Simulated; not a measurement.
**Hf_i (6-fold void) (0) in a 96-atom cell of HfO2 (P2_1/c)**

One charge state (0) of a self-interstitial in HfO2 (P2_1/c), run in a cell of 96 host atoms with 1 Hf put in.

Main program and level: unnamed code; plane-wave PAW DFT, r2SCAN; relaxation and single points of a defect supercell.

## Step 1: The starting structure

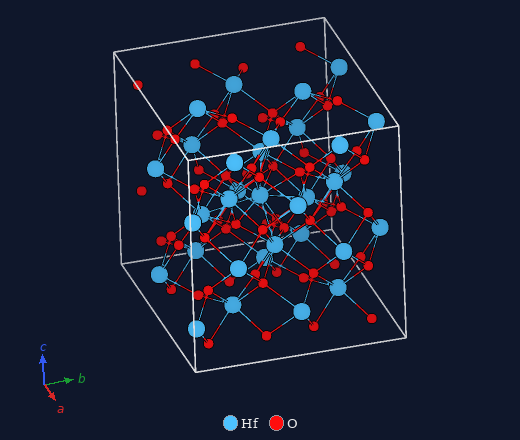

Start, viewed slightly off an axis; hafnium blue, oxygen red. Bonds to atoms that aren't drawn are left out.

The cell holds 97 atoms: 33 Hf and 64 O. Cell: a = 10.229 Å, b = 10.363 Å, c = 10.593 Å, α = 90.0°, β = 99.5°, γ = 90.0°. It derives from HfO2 (space group P2_1/c). Nearest the centre at fractional (0.435, 0.235, 0.483): Hf97 at 0.00 Å, O11 at 2.00 Å, Hf15 at 2.02 Å, O19 at 2.02 Å, O60 at 2.04 Å, O22 at 2.13 Å, O69 at 2.21 Å, O5 at 2.58 Å.

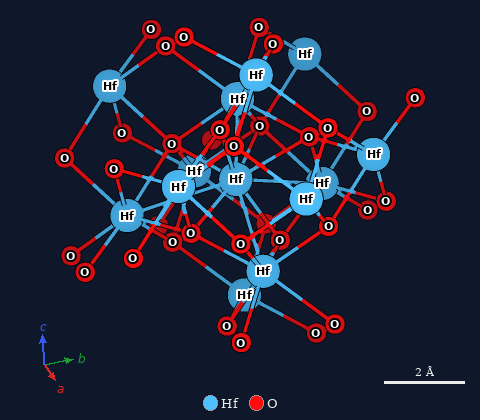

The atoms within 5 Å of the centre.

Known beforehand: the electronic dielectric constant, principal values (4.68, 5.06, 5.10), and the static one, principal values (15.30, 19.46, 21.76), computed on the host (DFPT, PBEsol, on the r2SCAN cell), and a cell off the functional's own equilibrium shifts the ionic part.

The cell's shortest repeat is 10.2 Å.

## Step 2: Geometry, r2SCAN

Each atom starts 0.05 Å or so off its site in a random direction. Forces are taken at one point at (¼, ¼, ¼).

The input, q0.relax/input.yaml:

```yaml
crystal:
  lattice:
    - [5.11472524, 0.0, 0.00439096]
    - [0.0, 5.18131434, 0.0]
    - [-0.8752188, 0.0, 5.22383757]
  atoms:
    - { symbol: Hf, position: [0.27617734, 0.45817284, 0.70826142] }
    - { symbol: Hf, position: [0.72382266, 0.95817284, 0.79173858] }
    - { symbol: Hf, position: [0.72382266, 0.54182716, 0.29173858] }
    - { symbol: Hf, position: [0.27617734, 0.04182716, 0.20826142] }
    - { symbol: O, position: [0.44799697, 0.74237157, 0.97842192] }
    - { symbol: O, position: [0.55200303, 0.24237157, 0.52157808] }
    - { symbol: O, position: [0.55200303, 0.25762843, 0.02157808] }
    - { symbol: O, position: [0.44799697, 0.75762843, 0.47842192] }
    - { symbol: O, position: [0.06994267, 0.33347536, 0.34426322] }
    - { symbol: O, position: [0.93005733, 0.83347536, 0.15573678] }
    - { symbol: O, position: [0.93005733, 0.66652464, 0.65573678] }
    - { symbol: O, position: [0.06994267, 0.16652464, 0.84426322] }
  supercell: [2, 2, 2]
  defects:
    - { interstitial: { symbol: Hf, position: [0.434648, 0.235182, 0.483403] } }
basis:
  ecutwfc: 500
  xc_grid: 2
hamiltonian:
  xc: r2scan
  pseudopotentials: { kind: paw, paw: { folder: soft_1 } }
kpoints:
  mp_grid: { grid: [1, 1, 1], shift: [0.25, 0.25, 0.25] }
scf:
  occupations: { method: fixed }
  max_iter: 100
output:
  forces: true
  charged_corrections:
    epsilon: [[5.04, 0.0, 0.14], [0.0, 5.06, 0.0], [0.14, 0.0, 4.74]]
    static_epsilon: [[21.35, 0.0, 1.58], [0.0, 19.46, 0.0], [1.58, 0.0, 15.71]]
relax:
  f_tol: 0.02
  max_steps: 80
  random_displacement: { amplitude: 0.05, seed: 8990 }
checkpoint:
  write: "../q0.relax.run"
  compress: false
  write_wavefunctions: true
  write_every: 100000
```

The run is started by

```bash
$ dft run input.yaml --threads 32 --pin off --max-ram 56524MiB --backend cuda --events-out ev --progress --plain --runs-dir out --max-vram 78GiB
```

Numbers of over 12 decimals in the logs are rounded to 6 here.

What it wrote:

```text
[... repeated set-up lines and file paths are left out, and long positions are rounded to six places ...]
Engine: dft, aarch64-unknown-linux-gnu
Pseudopotentials: kind: paw
Pseudopotential: Hf, paw, valence charge 26, recommended cutoff 500 eV (meta_gga), soft_1/Hf.paw
Pseudopotential: O, paw, valence charge 6, recommended cutoff 500 eV (meta_gga), soft_1/O.paw
Functional definition: r2SCAN
  parameter k0 = 0.174
  parameter k1 = 0.065
  parameter a1 = 4.9479
  exchange = r2scan_x(k0 = k0, k1 = k1, a1 = a1)
  correlation = r2scan_c
[...]
Crystal: 97 atoms, lattice volume = 1107.655 Å³
Basis set: ecut = 500 eV, 28081 PW (Γ), exchange–correlation on 150×160×160 points (8 copies of the dense FFT grid, shifted against one another)
Bands: 746, of which v1, the nominal top of the filled ones, is band 621 counted from 1 (620 counted from 0)
Symmetry: 1 space group operations
k-points: 1
Non-local potential: Hf, projectors of the file, l = 0: 3, l = 1: 2, l = 2: 2, l = 3: 3
Non-local potential: O, projectors of the file, l = 0: 2, l = 1: 2, l = 2: 1
PAW form: soft (Blöchl's): semilocal exchange-correlation on the pseudo side does not see the compensation charge
PAW frozen core: Hf, regenerated for the run's functional (the file was generated under x = pbe(κ = 0.804, μ = 0.219515), c = pbe(β = 0.066725))
PAW frozen core: O, regenerated for the run's functional (the file was generated under x = pbe(κ = 0.804, μ = 0.219515), c = pbe(β = 0.066725))
PAW one-centre angular grid: Hf, 974 points (default); XC on 224 Gauss nodes
PAW one-centre angular grid: O, 302 points (default); XC on 160 Gauss nodes
Initial density: superposition of atomic densities (chi_scale 0.1, normalization cell, long waves kept (reshape's long-wave potential 0.55 eV rms))
Initial wavefunctions: pseudopotential atomic-orbital guess
[...]
Functional: x = r2scan, c = r2scan; τ floored in thin density (d = 2e-4 eV/Å³)
SCF iter   1: F=—  HF=-555816.636494 eV  |F-HF|=—  |Δ(HF+E_count)|=         —  Δρ=1.05e-1  dr2=2.36e2  dr2_τ=9.74e0  ethr=3.10e-3  ⟨swp⟩=5.0  Hψ=2613  notcnv=0  defer=123
preconditioner: auto → Resta (q_TF=auto, 2.781 Å⁻¹)  ε∞=4.7  [insulator: Δε(μ)=0.185 eV  Ē_g=19.959 eV  n_scr=414 (ndim 8)  ℏωp=38.2 eV  f_vac=0.009  ε∞_Penn≈4.7]
SCF iter   2: F=—  HF=-555792.330519 eV  |F-HF|=—  |Δ(HF+E_count)|=    2.43e1  Δρ=5.13e-2  dr2=2.85e1  dr2_τ=6.72e0  ethr=3.10e-3  ⟨swp⟩=3.0  Hψ=1664  notcnv=0  defer=120
[...]
SCF iter  12: F=-555788.705900 eV  HF=-555788.705905 eV  |F-HF|=4.48e-6  |Δ(HF+E_count)|=   7.65e-6  Δρ=1.85e-5  dr2=3.32e-6  dr2_τ=3.86e-7  ethr=8.05e-10  ⟨swp⟩=5.0  Hψ=3008  notcnv=0
SCF 1 converged in 12 iterations: F = -555788.705900 eV  dr2 = 3.32e-6
  greatest PAW one-centre occupation: 0.999 electrons in one spin orbital (limit 2), on the Hf atom at site 51 (counted from 0), in its partial waves of l = 3
relax step   1: F+E_penalty+E_count = -555788.70590009 eV  Δ(F+E_penalty+E_count) = +0.000e0 eV  max|allowed force component| = 1.720e1 eV/Å  Δτ_max = 0.0000 Å  (12 SCF iters, dr2 threshold 1.00e-5 eV, accepted)
[... the SCF cycles and remarks between the steps are left out from here to the last step ...]
relax step   2: F+E_penalty+E_count = -555794.04659889 eV  Δ(F+E_penalty+E_count) = -5.341e0 eV  max|allowed force component| = 4.795e0 eV/Å  Δτ_max = 0.1989 Å  (7 SCF iters, dr2 threshold 1.00e-4 eV, accepted)
relax step   3: F+E_penalty+E_count = -555796.61998217 eV  Δ(F+E_penalty+E_count) = -2.573e0 eV  max|allowed force component| = 8.071e-1 eV/Å  Δτ_max = 0.1772 Å  (7 SCF iters, dr2 threshold 1.00e-4 eV, accepted)
relax step   4: F+E_penalty+E_count = -555797.02609849 eV  Δ(F+E_penalty+E_count) = -4.061e-1 eV  max|allowed force component| = 7.022e-1 eV/Å  Δτ_max = 0.2000 Å  (8 SCF iters, dr2 threshold 4.07e-5 eV, accepted)
relax step   7: F+E_penalty+E_count = -555797.15725078 eV  Δ(F+E_penalty+E_count) = -1.128e-2 eV  max|allowed force component| = 1.042e-1 eV/Å  Δτ_max = 0.0133 Å  (6 SCF iters, dr2 threshold 1.87e-6 eV, accepted)
relax step  12: F+E_penalty+E_count = -555797.17862740 eV  Δ(F+E_penalty+E_count) = -7.149e-3 eV  max|allowed force component| = 1.188e-1 eV/Å  Δτ_max = 0.0636 Å  (7 SCF iters, dr2 threshold 8.09e-6 eV, accepted)
relax step  17: F+E_penalty+E_count = -555797.22216226 eV  Δ(F+E_penalty+E_count) = -2.961e-3 eV  max|allowed force component| = 6.939e-2 eV/Å  Δτ_max = 0.0266 Å  (7 SCF iters, dr2 threshold 8.51e-7 eV, accepted)
relax step  22: F+E_penalty+E_count = -555797.24822790 eV  Δ(F+E_penalty+E_count) = -5.839e-3 eV  max|allowed force component| = 4.239e-2 eV/Å  Δτ_max = 0.0319 Å  (7 SCF iters, dr2 threshold 1.95e-6 eV, accepted)
[...]
SCF 25 converged in 8 iterations: F = -555797.263086 eV  dr2 = 3.83e-7
[...]
relax step  27: F+E_penalty+E_count = -555797.26489714 eV  Δ(F+E_penalty+E_count) = -1.811e-3 eV  max|allowed force component| = 5.142e-2 eV/Å  Δτ_max = 0.0448 Å  (10 SCF iters, accepted)
[...]
SCF 30 converged in 9 iterations: F = -555797.266772 eV  dr2 = 1.67e-8
[...]
- { symbol: Hf, position: [0.133066, 0.522461, 0.606539] }
    - { symbol: O, position: [0.222761, 0.870413, 0.990394] }
    - { symbol: O, position: [0.275661, 0.624575, 0.760899] }
    - { symbol: O, position: [0.271365, 0.629765, 0.511197] }
    - { symbol: O, position: [0.223457, 0.880087, 0.739654] }
    - { symbol: O, position: [0.032887, 0.670412, 0.672180] }
    - { symbol: O, position: [0.466606, 0.916770, 0.575439] }
    - { symbol: O, position: [0.463863, 0.834133, 0.828387] }
    - { symbol: O, position: [0.035361, 0.581542, 0.921107] }
    - { symbol: Hf, position: [0.656325, 0.225974, 0.334007] }
    - { symbol: Hf, position: [0.861561, 0.478336, 0.396552] }
    - { symbol: Hf, position: [0.867824, 0.269526, 0.141260] }
    - { symbol: Hf, position: [0.639265, 0.016135, 0.100485] }
    - { symbol: O, position: [0.707876, 0.368181, 0.489053] }
    - { symbol: O, position: [0.788566, 0.111228, 0.248895] }
    - { symbol: O, position: [0.775167, 0.129558, 0.004786] }
    - { symbol: O, position: [0.731378, 0.379095, 0.234437] }
    - { symbol: O, position: [0.538806, 0.166699, 0.164005] }
    - { symbol: O, position: [0.965363, 0.418524, 0.077636] }
    - { symbol: O, position: [0.963802, 0.329004, 0.329724] }
    - { symbol: O, position: [0.540649, 0.071293, 0.408325] }
    - { symbol: Hf, position: [0.634957, 0.228315, 0.855007] }
    - { symbol: Hf, position: [0.860102, 0.479685, 0.894662] }
    - { symbol: Hf, position: [0.855622, 0.267495, 0.643314] }
    - { symbol: Hf, position: [0.642194, 0.019295, 0.598173] }
    - { symbol: O, position: [0.723630, 0.371222, 0.987541] }
    - { symbol: O, position: [0.772606, 0.121762, 0.755807] }
    - { symbol: O, position: [0.790132, 0.125267, 0.501168] }
    - { symbol: O, position: [0.716798, 0.377667, 0.737716] }
    - { symbol: O, position: [0.520463, 0.158580, 0.681470] }
    - { symbol: O, position: [0.953412, 0.421346, 0.580525] }
    - { symbol: O, position: [0.956904, 0.329131, 0.829896] }
    - { symbol: O, position: [0.533691, 0.080448, 0.922197] }
    - { symbol: Hf, position: [0.637077, 0.726786, 0.354112] }
    - { symbol: Hf, position: [0.865421, 0.977341, 0.393908] }
    - { symbol: Hf, position: [0.861711, 0.769684, 0.145958] }
    - { symbol: Hf, position: [0.638342, 0.520923, 0.102631] }
    - { symbol: O, position: [0.726830, 0.869798, 0.488951] }
    - { symbol: O, position: [0.774844, 0.619502, 0.260525] }
    - { symbol: O, position: [0.775537, 0.629081, 0.009792] }
    - { symbol: O, position: [0.722488, 0.874952, 0.239130] }
    - { symbol: O, position: [0.534347, 0.665176, 0.171749] }
    - { symbol: O, position: [0.962944, 0.918130, 0.079019] }
    - { symbol: O, position: [0.965317, 0.829494, 0.327942] }
    - { symbol: O, position: [0.531647, 0.582697, 0.424843] }
    - { symbol: Hf, position: [0.636393, 0.730348, 0.853167] }
    - { symbol: Hf, position: [0.859899, 0.979089, 0.894532] }
    - { symbol: Hf, position: [0.860749, 0.771905, 0.645543] }
    - { symbol: Hf, position: [0.638012, 0.524975, 0.605426] }
    - { symbol: O, position: [0.723504, 0.870817, 0.988490] }
    - { symbol: O, position: [0.775507, 0.621239, 0.759922] }
    - { symbol: O, position: [0.774682, 0.629733, 0.509697] }
    - { symbol: O, position: [0.724923, 0.879567, 0.739821] }
    - { symbol: O, position: [0.535664, 0.671992, 0.672090] }
    - { symbol: O, position: [0.966939, 0.917602, 0.579287] }
    - { symbol: O, position: [0.964030, 0.833088, 0.829024] }
    - { symbol: O, position: [0.534213, 0.584302, 0.921304] }
    - { symbol: Hf, position: [0.498259, 0.249656, 0.499119] }
```

Wall time 37 s (1 × NVIDIA GB200 with 32 threads of Arm Neoverse V2, shared host); peak memory 2.6 GiB; 1.8 min of CPU time.

Relaxation path (22 of 30):

| step | energy less that of the first step (eV) | largest force component (eV/Å) |
| --- | --- | --- |
| 1 | 0.0000 | 17.2017 |
| 2 | -5.3407 | 4.7952 |
| 4 | -8.3202 | 0.7022 |
| 5 | -7.7096 | 2.8523 |
| 7 | -8.4514 | 0.1042 |
| 8 | -8.4328 | 0.3088 |
| 9 | -8.4589 | 0.0642 |
| 11 | -8.4656 | 0.0899 |
| 12 | -8.4727 | 0.1188 |
| 13 | -8.4838 | 0.1321 |
| 15 | -8.4987 | 0.2488 |
| 16 | -8.5133 | 0.0807 |
| 18 | -8.5200 | 0.0733 |
| 19 | -8.5256 | 0.0615 |
| 20 | -8.5298 | 0.1314 |
| 22 | -8.5423 | 0.0424 |
| 23 | -8.5496 | 0.0987 |
| 24 | -8.5542 | 0.0668 |
| 26 | -8.3604 | 1.0304 |
| 27 | -8.5590 | 0.0514 |
| 29 | -8.5604 | 0.0176 |
| 30 | -8.5609 | 0.0185 |

Relaxation steps 5, 8, 15, 26 were tried and not accepted.

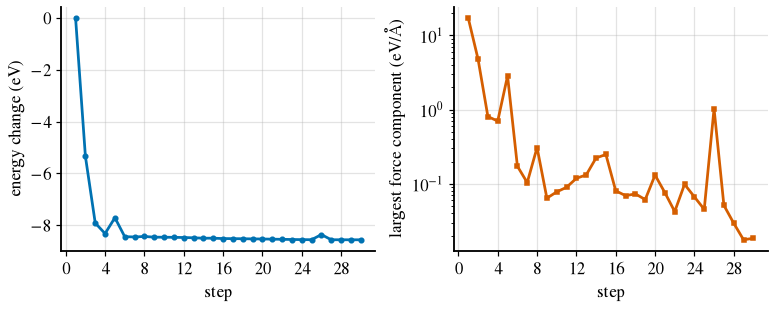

Energy and largest force along the relaxation.

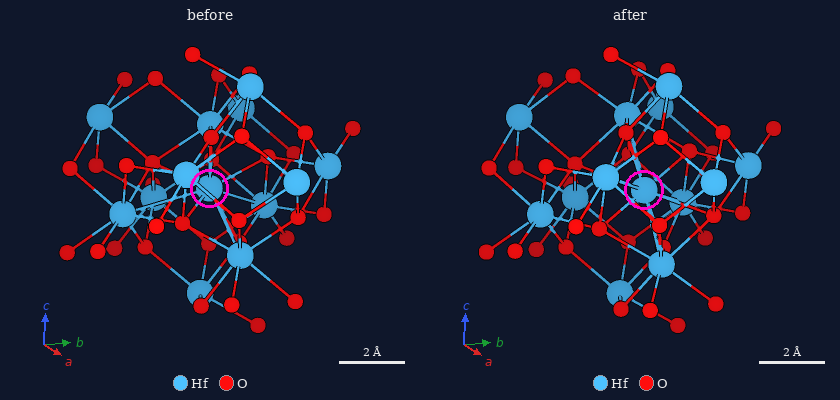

Before and after: the atoms that start within 5 Å of the centre. Hf97, which moves most, is ringed if it is among them.

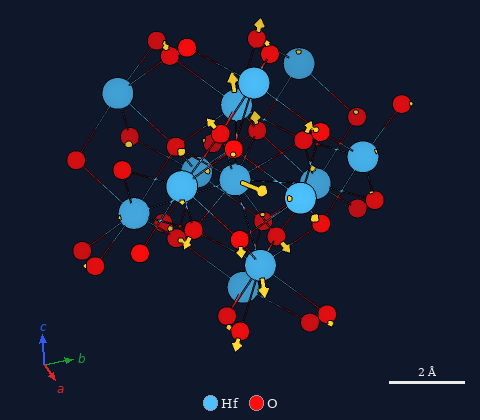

Displacements in the relaxation from the typed sites near the centre, exaggerated, the mean shift taken out; the longest in the cell stands for 0.66 Å.

The atoms that moved most (Å, from the sites as typed, ahead of the random displacement, the mean shift of all atoms taken out):

| atom | dx | dy | dz | length |
| --- | --- | --- | --- | --- |
| Hf97 | 0.625 | 0.151 | 0.162 | 0.663 |
| Hf15 | -0.237 | 0.030 | 0.205 | 0.315 |
| Hf49 | 0.224 | -0.032 | -0.212 | 0.310 |
| O20 | -0.164 | 0.099 | 0.125 | 0.229 |
| O5 | -0.192 | 0.036 | 0.107 | 0.223 |
| O54 | 0.152 | -0.103 | -0.127 | 0.222 |
| O11 | 0.159 | 0.089 | -0.110 | 0.212 |
| O60 | 0.084 | -0.123 | -0.147 | 0.209 |

The largest force component ends at 0.0185 eV/Å, within the tolerance of 0.02 eV/Å. The energy fell by 8.56 eV, counted from the randomly displaced start.

Neighbours of Hf97 at the end:

| atom | distance (Å) |
| --- | --- |
| O11 | 2.127 |
| O69 | 2.128 |
| O60 | 2.160 |
| O22 | 2.161 |
| O19 | 2.479 |
| O53 | 2.489 |
| Hf15 | 2.581 |
| Hf49 | 2.581 |

## Step 3: Single point on the relaxed structure

Defect states can disperse in a cell of this size, so the energy is taken again at a 2×2×2 shifted mesh, on the relaxed structure. This run also reports how far each state near the gap is spread.

The sampling is now a 2×2×2 shifted mesh.

The input, q0.point/input.yaml:

```yaml
crystal:
  checkpoint: "../q0.relax.run"
  host: checkpoint
basis:
  ecutwfc: 500
  xc_grid: 2
hamiltonian:
  xc: r2scan
  pseudopotentials: { kind: paw, paw: { folder: soft_1 } }
kpoints:
  mp_grid: { grid: [2, 2, 2], shift: [0.5, 0.5, 0.5] }
scf:
  occupations: { method: fermi_dirac, width: 0.01 }
  max_iter: 100
output:
  forces: true
  eigenvalues: true
  charged_corrections:
    epsilon: [[5.04, 0.0, 0.14], [0.0, 5.06, 0.0], [0.14, 0.0, 4.74]]
    static_epsilon: [[21.35, 0.0, 1.58], [0.0, 19.46, 0.0], [1.58, 0.0, 15.71]]
    defect_position: [0.434648, 0.235182, 0.483403]
  eigenstates: { localisation: true }
  populations: true
  band_densities: [{ bands: [v1, v1] }, { bands: [c1, c1] }]
  write_density: true
  write_potential: true
  volumetric_format: npy
checkpoint:
  read: "../q0.relax.run"
  write: "../q0.point.run"
  compress: false
  write_wavefunctions: false
  write_every: 100000
```

What it wrote:

```text
crystal.checkpoint: the structure is that of <dir>, a `relax` run, at its step 30: its result, under r2scan at a charge of 0 e; 97 atoms read, 0 with a starting moment; crystal.structure_sha256 for th [...]
[...]
Crystal: 97 atoms, lattice volume = 1107.655 Å³
Basis set: ecut = 500 eV, 28081 PW (Γ), exchange–correlation on 150×160×160 points (8 copies of the dense FFT grid, shifted against one another)
Bands: 746, of which v1, the nominal top of the filled ones, is band 621 counted from 1 (620 counted from 0)
[...]
k-points: 4 of 8 (time reversal used)
[...]
SCF iter   4: F=—  HF=-555797.272146 eV  |F-HF|=—  |Δ(HF+E_count)|=   3.38e-8  Δρ=6.66e-6  dr2=4.08e-7  dr2_τ=3.19e-8  ethr=2.89e-10  ⟨swp⟩=3.0  Hψ=5426  notcnv=0
SCF iter   5: F=-555797.272146 eV  HF=-555797.272146 eV  |F-HF|=4.75e-8  |Δ(HF+E_count)|=   3.31e-8  Δρ=3.03e-6  dr2=9.02e-8  dr2_τ=1.00e-8  ethr=8.05e-12  ⟨swp⟩=10.0  Hψ=25744  notcnv=0
SCF 1 converged in 5 iterations: F = -555797.272146 eV  dr2 = 9.02e-8
[...]
SCF converged after 5 iterations
Free energy (F): -555797.272146 eV
[...]
Fermi energy:    17.074578 eV
[...]
--- Löwdin populations: 97 sites ---
[...]
spilling = 0.002659 (of n_electrons = 1242.000000)
--- Band densities, each state counted as filled ---
[...]
```

It took 7.4 s on 1 × NVIDIA GB200 with 32 threads; peak memory 3.8 GiB; 74 s of CPU time.

Under r2SCAN at a 2×2×2 shifted mesh the largest force component on this structure is 0.03 eV/Å.

States next to the filling edge at the first k-point, on the run's own zero (eigenstates.tsv). The participation number counts the atoms that a state is spread over, of 97; bands count from 0.

| spin | band | energy (eV) | occupation | participation | largest share on | share |
| --- | --- | --- | --- | --- | --- | --- |
| both | 615 | 12.634 | 2.00 | 48.4 | O84 | 0.05 |
| both | 616 | 12.682 | 2.00 | 34.3 | O84 | 0.07 |
| both | 617 | 12.818 | 2.00 | 22.3 | O81 | 0.08 |
| both | 618 | 12.862 | 2.00 | 26.0 | O12 | 0.06 |
| both | 619 | 16.165 | 2.00 | 6.4 | Hf97 | 0.32 |
| both | 620 | 16.515 | 2.00 | 8.7 | Hf97 | 0.28 |
| both | 621 | 17.687 | 0.00 | 42.5 | Hf64 | 0.07 |
| both | 622 | 17.832 | 0.00 | 63.9 | Hf97 | 0.04 |
| both | 623 | 17.926 | 0.00 | 61.5 | Hf16 | 0.04 |
| both | 624 | 18.003 | 0.00 | 54.7 | Hf64 | 0.04 |
| both | 625 | 18.077 | 0.00 | 58.6 | Hf52 | 0.04 |

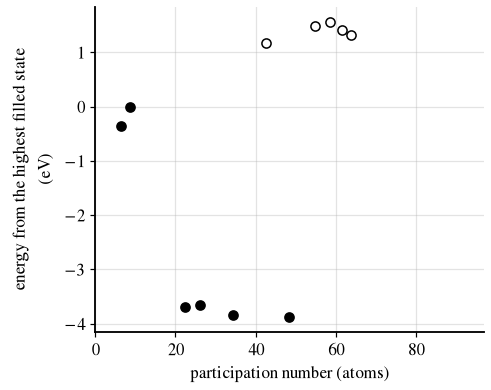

States next to the filling edge at the first k-point: energy against spread. Filled marks are occupied, open marks empty.

Under r2SCAN at the first k-point of a 2×2×2 shifted mesh, the highest filled state is spread over 9 of 97 atoms, and the lowest empty one, 1.17 eV above it, is spread over 43 of 97 atoms.

From the caveats of place-levels on the r2SCAN run of this state at a 2×2×2 shifted mesh, each cut to its opening words:

- charge 0: its displacements don't fall off away from the defect: farther atoms stand 0.028 Å off the host's places

## Step 4: Summary of results

| Item | Value |
| --- | --- |
| charge | 0 |
| total moment | none, the run has no spin polarisation |
| energy gained in the first finished relaxation of this state as set up | 8.56 eV, from the start as set up |
| largest displacement from the places given at the start | 0.66 Å |
| neighbours of Hf97 | O 2.13, O 2.13, O 2.16, O 2.16, O 2.48, O 2.49 Å |
| highest filled state at the first k-point | spread over 9 of 97 atoms |
| lowest empty state at the first k-point | 1.17 eV above it, spread over 43 of 97 atoms |

At charge 0 the cell relaxes by 8.56 eV from its start (a figure that depends in part on that start) in its first finished relaxation; after the last one (r2SCAN) atoms stand up to 0.66 Å from the places given at the start; at the first k-point the highest filled state is spread over 9 of 97 atoms and the lowest empty one lies 1.17 eV above it. place-levels (r2SCAN) holds charge 0 at 0 μB, and puts (+1/0) at 3.95 eV above the valence top, with a gap of 4.60 eV. The energy fell by 8.561 eV from the randomly displaced start; against the sites as typed, Hf97 ends farthest off, by 0.66 Å, once the mean shift is taken out. Hf97 ends 0.66 Å from where it was put, so the defect's name tells the start alone. Limits: r2SCAN makes the gap too small and tends to spread out bound carriers; spin–orbit coupling, which can matter with heavy atoms, is left out.

[Logs are printed without paths, hosts, clocks, repeated set-up lines and the standing remarks that a program may print on its own settings, such as how far it seeks lower states.]

[Hosts, paths, dates, database ids (printed as entryN), source tags and the programs' standing remarks are cut or masked in the printed files.]

[A defect's name tells the site on which it was built; relaxed atoms can leave that site.]

[For some hosts the program warned that the k-mesh of the response run may be too coarse for force constants and the static dielectric constant; such warnings are not shown here.]
